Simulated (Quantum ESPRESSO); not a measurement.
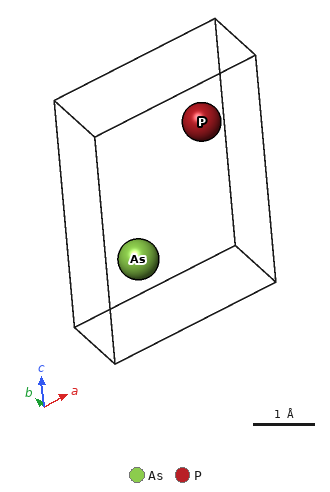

*The structure as given in the input (ball-and-stick view of the reduced cell, seen slightly off an axis).*

Near neighbours in the crystal (not all of them lie inside the picture): As has 3 P at 2.32 to 2.39 Å; P has 3 As at 2.32 to 2.39 Å.

## AsP: single-point calculation

The run: single-point calculation of AsP (2 atoms in the cell). Method and program: Kohn-Sham DFT of a periodic cell, PBE, PseudoDojo 0.5 SR PBE standard, no spin polarisation (Quantum ESPRESSO 7.5).

The structure derives from a Materials Project entry.

**Input file**
```
&CONTROL
  calculation = 'scf'
  prefix = 'pwscf'
  outdir = './tmp'
  pseudo_dir = './pseudo'
  tprnfor = .true.
  tstress = .true.
  disk_io = 'nowf'
/
&SYSTEM
  ibrav = 0
  nat = 2
  ntyp = 2
  ecutwfc = 84
  nbnd = 16
  occupations = 'smearing'
  smearing = 'gaussian'
  degauss = 0.00734986
/
&ELECTRONS
  conv_thr = 4d-10
  electron_maxstep = 120
  mixing_beta = 0.5
/
ATOMIC_SPECIES
As    74.9216 As.upf
P     30.9738 P.upf
CELL_PARAMETERS angstrom
   1.8426322155    1.0638442056    3.3262746275
  -1.8426322155    1.0638442056    3.3262746275
   0.0000000000   -2.1276884113    3.3262746275
ATOMIC_POSITIONS crystal
As     0.8126880000    0.7699860000    0.7634100000
P      0.2641910000    0.1999450000    0.1929530000
K_POINTS automatic
6 6 6 0 0 0
```

Launched with:
```bash
OMP_NUM_THREADS=1 pw.x -in pw.in > pw.out
```

**Log**
```
This program is part of the open-source Quantum ESPRESSO suite
     for quantum simulation of materials; please cite
         "P. Giannozzi et al., J. Phys.:Condens. Matter 21 395502 (2009);
         "P. Giannozzi et al., J. Phys.:Condens. Matter 29 465901 (2017);
         "P. Giannozzi et al., J. Chem. Phys. 152 154105 (2020);
          URL
     in publications or presentations arising from this work. More details at

     G-vector sticks info
     --------------------
     sticks:   dense  smooth     PW     G-vecs:    dense   smooth      PW
     Sum        1227    1227    367                27457    27457    4557

     Using Slab Decomposition

     bravais-lattice index     =            0
     lattice parameter (alat)  =       7.4617  a.u.
     unit-cell volume          =     264.0114 (a.u.)^3
     number of atoms/cell      =            2
     number of atomic types    =            2
     number of electrons       =        20.00
     number of Kohn-Sham states=           16
     kinetic-energy cutoff     =      84.0000  Ry
     charge density cutoff     =     336.0000  Ry
     scf convergence threshold =      4.0E-10
     mixing beta               =       0.5000
     number of iterations used =            8  plain     mixing
     Exchange-correlation= PBE
                           (   1   4   3   4   0   0   0)

     celldm(1)=   7.461705  celldm(2)=   0.000000  celldm(3)=   0.000000
     celldm(4)=   0.000000  celldm(5)=   0.000000  celldm(6)=   0.000000

     crystal axes: (cart. coord. in units of alat)
               a(1) = (   0.466659   0.269426   0.842401 )
               a(2) = (  -0.466659   0.269426   0.842401 )
               a(3) = (   0.000000  -0.538851   0.842401 )

     reciprocal axes: (cart. coord. in units 2 pi/alat)
               b(1) = (  1.071447  0.618600  0.395694 )
               b(2) = ( -1.071447  0.618600  0.395694 )
               b(3) = (  0.000000 -1.237200  0.395694 )

     PseudoPot. # 1 for As read from file:
     As.upf
     Pseudo is Norm-conserving + core correction, Zval = 15.0
     Generated using ONCVPSP code by D. R. Hamann
     Using radial grid of 1358 points,  6 beta functions with:
                l(1) =   0
                l(2) =   0
                l(3) =   1
                l(4) =   1
                l(5) =   2
                l(6) =   2

     PseudoPot. # 2 for P  read from file:
     P.upf
     Pseudo is Norm-conserving + core correction, Zval =  5.0
     Generated using ONCVPSP code by D. R. Hamann
     Using radial grid of 1298 points,  6 beta functions with:
                l(1) =   0
                l(2) =   0
                l(3) =   1
                l(4) =   1
                l(5) =   2
                l(6) =   2

     atomic species   valence    mass     pseudopotential
     As               15.00    74.92160     As( 1.00)
     P                 5.00    30.97380     P ( 1.00)

     No symmetry found

   Cartesian axes

     site n.     atom                  positions (alat units)
         1        As     tau(   1) = (   0.0199273   0.0150485   1.9763435  )
         2        P      tau(   2) = (   0.0299810   0.0210772   0.5535324  )

     number of k points=   112  Gaussian smearing, width (Ry)=  0.0073

     Number of k-points >= 100: set verbosity='high' to print them.

     Dense  grid:    27457 G-vectors     FFT dimensions: (  45,  45,  45)

     Initial potential from superposition of free atoms

     starting charge      19.9996, renormalised to      20.0000
     Starting wfcs are   13 randomized atomic wfcs +    3 random wfcs

     Self-consistent Calculation

     iteration #  1     ecut=    84.00 Ry     beta= 0.50
     Davidson diagonalization with overlap
     ethr =  1.00E-02,  avg # of iterations =  6.9

     Threshold (ethr) on eigenvalues was too large:
     Diagonalizing with lowered threshold

     Davidson diagonalization with overlap
     ethr =  1.17E-04,  avg # of iterations =  5.1

     total energy              =    -225.96453497 Ry
     estimated scf accuracy    <       0.02394710 Ry

     iteration #  2     ecut=    84.00 Ry     beta= 0.50
     Davidson diagonalization with overlap
     ethr =  1.20E-04,  avg # of iterations =  1.4

     total energy              =    -225.96668214 Ry
     estimated scf accuracy    <       0.00401309 Ry

     iteration #  3     ecut=    84.00 Ry     beta= 0.50
     Davidson diagonalization with overlap
     ethr =  2.01E-05,  avg # of iterations =  1.7

     total energy              =    -225.96690159 Ry
     estimated scf accuracy    <       0.00072689 Ry

     iteration #  4     ecut=    84.00 Ry     beta= 0.50
     Davidson diagonalization with overlap
     ethr =  3.63E-06,  avg # of iterations =  3.1

     total energy              =    -225.96693635 Ry
     estimated scf accuracy    <       0.00000669 Ry

     iteration #  5     ecut=    84.00 Ry     beta= 0.50
     Davidson diagonalization with overlap
     ethr =  3.35E-08,  avg # of iterations =  3.3

     total energy              =    -225.96693911 Ry
     estimated scf accuracy    <       0.00000112 Ry

     iteration #  6     ecut=    84.00 Ry     beta= 0.50
     Davidson diagonalization with overlap
     ethr =  5.62E-09,  avg # of iterations =  2.0

     total energy              =    -225.96693925 Ry
     estimated scf accuracy    <       0.00000006 Ry

     iteration #  7     ecut=    84.00 Ry     beta= 0.50
     Davidson diagonalization with overlap
     ethr =  2.84E-10,  avg # of iterations =  2.0

     total energy              =    -225.96693927 Ry
     estimated scf accuracy    <          3.7E-09 Ry

     iteration #  8     ecut=    84.00 Ry     beta= 0.50
     Davidson diagonalization with overlap
     ethr =  1.86E-11,  avg # of iterations =  2.6

     End of self-consistent calculation

     Number of k-points >= 100: set verbosity='high' to print the bands.

     the Fermi energy is    10.0839 ev

!    total energy              =    -225.96693927 Ry
     estimated scf accuracy    <          2.4E-10 Ry
     smearing contrib. (-TS)   =      -0.00009401 Ry
     internal energy E=F+TS    =    -225.96684526 Ry

     The total energy is F=E-TS. E is the sum of the following terms:
     one-electron contribution =    -114.87951796 Ry
     hartree contribution      =      67.18492760 Ry
     xc contribution           =     -51.61825102 Ry
     ewald contribution        =    -126.65400388 Ry

     convergence has been achieved in   8 iterations

     Forces acting on atoms (cartesian axes, Ry/au):

     atom    1 type  1   force =     0.01197985    0.00715437   -0.05979900
     atom    2 type  2   force =    -0.01197985   -0.00715437    0.05979900

     Total force =     0.086840     Total SCF correction =     0.000074

     Computing stress (Cartesian axis) and pressure

          total   stress  (Ry/bohr**3)                   (kbar)     P=       44.42
   0.00029460   0.00005089  -0.00007812           43.34        7.49      -11.49
   0.00005089   0.00023390  -0.00004671            7.49       34.41       -6.87
  -0.00007812  -0.00004671   0.00037745          -11.49       -6.87       55.52

=------------------------------------------------------------------------------=
   JOB DONE.
=------------------------------------------------------------------------------=
```

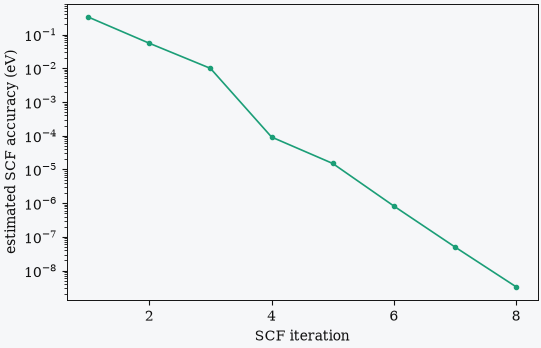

*Convergence of the self-consistent field: estimated SCF accuracy against the iteration.*

The field takes 8 iterations in all.

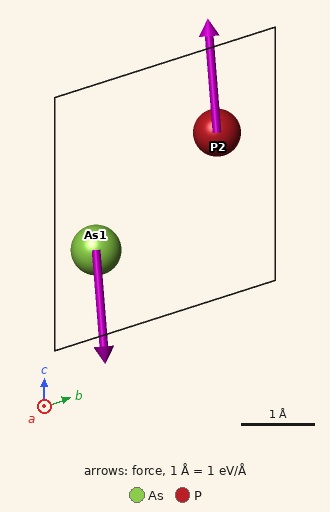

*Forces on the atoms as pink arrows (ball-and-stick view of the reduced cell, along the a axis; atoms are numbered from 1 in the order of the input).*

The largest act on As1 (1.58 eV/Å); P2 (1.58 eV/Å). The geometry is not a stationary point of this energy.

**Summary**

| quantity | value |
| --- | --- |
| outcome | converged |
| space group (tolerance 0.01 Å) | Cm (8) |
| electrons treated | 20 |
| free energy | −3074.4368 eV |
| Fermi energy | 10.084 eV |
| gap on the k-point mesh | none (metallic) |
| pressure | 4.44 GPa |
| largest force (length of the vector) | 1.579 eV/Å |
| hardware | 1 thread of Arm Neoverse V2, 24 GiB of memory available, shared host |
| wall time | 84 s |
| peak memory | 0.14 GiB |

**Notes**

Points of doubt noted for this run: coarse mesh.
